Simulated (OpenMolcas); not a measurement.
## Multiconfigurational calculation for Pa⁴⁺

- system: Pa⁴⁺, among 2 point charges of −1 e at 2.93 Å, linear (D∞h), whose field is part of the energies.
- method: state-averaged CASSCF, active space 1 electron in the shell 5f, basis ANO-RCC-VDZP, DKH2 scalar Hamiltonian, spin-orbit coupling by RASSI with atomic mean-field integrals (OpenMolcas)

Output (extracts):
```
--- SEWARD ---
Basis set label: PA.ANO-RCC...8S7P5D3F1G.

      Electronic valence basis set:
      ------------------
      Associated Effective Charge  91.000000 au
      Associated Actual Charge     91.000000 au
      Nuclear Model: Point charge

      Shell  nPrim  nBasis  Cartesian Spherical Contaminant
         s      27       8        X
         p      24       7        X
         d      18       5                 X
         f      14       3                 X
         g       6       1                 X
                  Relativistic Douglas-Kroll-Hess integrals:
                    - DKH order of Hamiltonian: 2
                    - DKH order of Properties : 0
                  Atomic mean-field integrals
--- RASSCF ---
Wave function specifications:
      -----------------------------

      Number of closed shell electrons          86
      Number of electrons in active shells       1
      Max number of holes in RAS1 space          0
      Max nr of electrons in RAS3 space          0
      Number of inactive orbitals               43
      Number of active orbitals                  7
      Number of secondary orbitals              34
      Spin quantum number                      0.5
      State symmetry                             2
Orbital specifications:
      -----------------------

      Symmetry species                           1   2
                                                ag  au
      Frozen orbitals                            0   0
      Inactive orbitals                         21  22
      Active orbitals                            0   7
      RAS1 orbitals                              0   0
      RAS2 orbitals                              0   7
      RAS3 orbitals                              0   0
      Secondary orbitals                        21  13
      Deleted orbitals                           0   0
      Number of basis functions                 42  42
      Number of CSFs                             7
      Number of root(s) required                 7
      Iter CI   SX   CI       RASSCF       Energy    max ROT     max BLB   max BLB  Level Ln srch  Step   QN
          iter iter root      energy       change     param      element    value   shift minimum  type update
 Nr of preliminary CI iterations:   1
      Total energies have been shifted. Add               -27000.00 au
        1   1    7    0  -176.77924439    0.00E+00  -1.65E-01*  22  32 2  2.34E-01*  0.13   0.00    SX    NO
        2   1    6    0  -176.86772785   -8.85E-02*  3.57E-02   17  30 1  6.07E-02*  0.27   0.00    SX    NO
        3   1    6    0  -176.87215098   -4.42E-03*  7.29E-03   22  32 2  1.26E-02*  0.24   0.00    SX    NO
        4   1    5    0  -176.87241483   -2.64E-04*  2.44E-03   17  30 1  3.44E-03*  0.25   0.00    SX    NO
        5   1    5    0  -176.87243211   -1.73E-05*  3.02E-04   22  32 2  8.29E-04*  0.25   0.87    QN   YES
        6   1    4    0  -176.87243331   -1.20E-06* -7.50E-05   22  32 2  1.78E-04*  0.25   1.16    QN   YES
        7   1    3    0  -176.87243336   -4.57E-08* -2.34E-05   22  26 2  5.31E-05   0.25   1.10    QN   YES
        8   1    3    0  -176.87243336   -1.88E-09   1.01E-05   22  26 2  1.65E-05   0.25   1.33    QN   YES
      Convergence after  8 iterations
        9   1    3    0  -176.87243336   -2.87E-10   1.01E-05   22  32 2 -1.95E-06   0.25   1.33    QN   YES
      Natural orbitals and occupation numbers for root  1
      sym 2:  -0.000000  -0.000000  -0.000000   0.000000  -0.000000  -0.000000   1.000000
      Natural orbitals and occupation numbers for root  2
      sym 2:   1.000000   0.000000   0.000000   0.000000   0.000000  -0.000000   0.000000
      Natural orbitals and occupation numbers for root  3
      sym 2:  -0.000000   1.000000   0.000000   0.000000   0.000000  -0.000000   0.000000
::    RASSCF root number  1 Total energy: -27176.87802767
::    RASSCF root number  2 Total energy: -27176.87802767
::    RASSCF root number  3 Total energy: -27176.87311515
::    RASSCF root number  4 Total energy: -27176.87311515
::    RASSCF root number  5 Total energy: -27176.86890711
::    RASSCF root number  6 Total energy: -27176.86890711
::    RASSCF root number  7 Total energy: -27176.86693369
--- RASSI ---
SPIN-FREE ENERGIES:
  (Shifted by EMIN (a.u.) =     -27176.8780276717)

 SF State       Relative EMIN(au)   Rel lowest level(eV)    D:o, cm**(-1)      L_eff

     1             0.0000000000        0.0000000000              0.0000         3.0
     2             0.0000000000        0.0000000000              0.0000         3.0
     3             0.0049125255        0.1336766301           1078.1747         3.0
     4             0.0049125255        0.1336766301           1078.1747         3.0
     5             0.0091205638        0.2481831831           2001.7324         3.0
     6             0.0091205638        0.2481831831           2001.7324         3.0
     7             0.0110939855        0.3018827244           2434.8484         3.0
     Dipole printing threshold changed to   1.00000000E+00
Eigenvalues of complex Hamiltonian:
   -----------------------------------
  (Shifted by EMIN (a.u.) =     -27176.8780276717)

 SO State       Relative EMIN(au)   Rel lowest level(eV)    D:o, cm**(-1)     J-value

     1            -0.0159295392        0.0000000000              0.0000         1.2
     2            -0.0159295392        0.0000000000              0.0000         1.2
     3            -0.0106668967        0.1432037983           1155.0165         2.1
     4            -0.0106668967        0.1432037983           1155.0165         2.1
     5            -0.0068986617        0.2457426961           1982.0485         2.5
     6            -0.0068986617        0.2457426961           1982.0485         2.5
     7             0.0123937546        0.7707160871           6216.2445         1.4
     8             0.0123937546        0.7707160871           6216.2445         1.4
     9             0.0167677168        0.8897376603           7176.2182         2.6
    10             0.0167677168        0.8897376603           7176.2182         2.6
    11             0.0205870104        0.9936659342           8014.4563         3.2
    12             0.0205870104        0.9936659342           8014.4563         3.2
    13             0.0229067798        1.0567900774           8523.5868         3.5
    14             0.0229067798        1.0567900774           8523.5868         3.5
Weights of the five most important spin-orbit-free states for each spin-orbit state.

 SO State  Total energy (au)           Spin-free states, spin, and weights
 -------------------------------------------------------------------------------------------------------
    1        -0.015930       2 0.5  0.4459    1 0.5  0.4459    4 0.5  0.0541    3 0.5  0.0541    6 0.5  0.0000
    2        -0.015930       2 0.5  0.4459    1 0.5  0.4459    4 0.5  0.0541    3 0.5  0.0541    6 0.5  0.0000
    3        -0.010667       3 0.5  0.3839    4 0.5  0.3839    5 0.5  0.1161    6 0.5  0.1161    2 0.5  0.0000
    4        -0.010667       3 0.5  0.3839    4 0.5  0.3839    5 0.5  0.1161    6 0.5  0.1161    2 0.5  0.0000
    5        -0.006899       7 0.5  0.3963    6 0.5  0.3018    5 0.5  0.3018    3 0.5  0.0000    4 0.5  0.0000
    6        -0.006899       7 0.5  0.3963    6 0.5  0.3018    5 0.5  0.3018    3 0.5  0.0000    4 0.5  0.0000
    7         0.012394       2 0.5  0.5000    1 0.5  0.5000    3 0.5  0.0000    4 0.5  0.0000    5 0.5  0.0000
    8         0.012394       2 0.5  0.5000    1 0.5  0.5000    3 0.5  0.0000    4 0.5  0.0000    5 0.5  0.0000
    9         0.016768       4 0.5  0.4459    3 0.5  0.4459    1 0.5  0.0541    2 0.5  0.0541    6 0.5  0.0000
   10         0.016768       4 0.5  0.4459    3 0.5  0.4459    2 0.5  0.0541    1 0.5  0.0541    6 0.5  0.0000
   11         0.020587       5 0.5  0.3839    6 0.5  0.3839    3 0.5  0.1161    4 0.5  0.1161    7 0.5  0.0000
   12         0.020587       5 0.5  0.3839    6 0.5  0.3839    3 0.5  0.1161    4 0.5  0.1161    7 0.5  0.0000
```

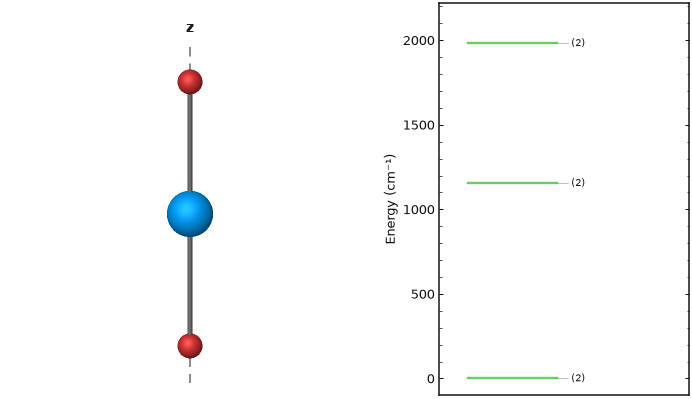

*Pa⁴⁺ (5f) among 2 point charges of −1 e at 2.93 Å, arranged as: linear (D∞h), with its levels. Labels give the representation in O, Td, D4 or D3 as the site allows (double group for half-integer spin) where it could be assigned and, in brackets, the degeneracy; spin-free states, where drawn, share the zero of the spin-orbit levels.*

The ground level is a Kramers doublet, 100 % from states of spin multiplicity 2, effective J = 2.50, with |mJ| = 5/2 the largest share (100 %). Its principal g values are 0.00, 0.00 and 4.21, easy-axis. The next level lies at 1,160 cm⁻¹. The lowest J multiplet spreads over 1,980 cm⁻¹.

Input:
```
&GATEWAY
Coord
1

Pa 0.0 0.0 0.0
Basis=ANO-RCC-VDZP
Group=XYZ
NoMove
AngMom=0.0 0.0 0.0
AMFI
XField
1 Angstrom 0
0.000000 0.000000 2.930000 -1.000000
&SEWARD
&RASSCF
FileOrb=start.orb
Symmetry=2
Spin=2
nActEl=1 0 0
Inactive=21 22
Ras2=0 7
CIRoot=7 7 1
SDav=7
CIMx=300
Iter=120 100
PrWF=0.3
OrbListing=Nothing
MaxOrb=0
>>> COPY $Project.JobIph JOB001
&RASSI
NrOfJobIphs=1 7
1 2 3 4 5 6 7
IphNames
JOB001
EJob
SpinOrbit
DIPRint=1.0
SOCoupling=1000.0
Subsets=2
Property=9
'ANGMOM' 1 'ANGMOM' 2 'ANGMOM' 3 'MLTPL  1' 1 'MLTPL  1' 2 'MLTPL  1' 3
'AMFI' 1 'AMFI' 2 'AMFI' 3
SOProperty=3
'ANGMOM' 1 'ANGMOM' 2 'ANGMOM' 3
```

The file start.orb holds starting orbitals from an earlier step. A driver script formed the levels outside the program, from RASSI's spin-orbit matrix and the active-space energies, averaged over the components of each term or state.

Launched with:
```bash
OMP_NUM_THREADS=1 MOLCAS_MEM=2252 MOLCAS_PROJECT=a pymolcas a.inp > a.log  # once for each step of the input, in one work folder
```

Results in brief:

- outcome: converged
- energy of the lowest spin-free term: −27176.87803 hartree
- energy of the lowest spin-orbit level: −27176.89396 hartree
- largest spread among components of a term: 0.0 cm⁻¹
- hardware: 1 thread of Arm Neoverse N1, 24 GiB of memory available, shared host
- wall time: 3.3 s

Notes:

Caveats: point charges have no covalency.
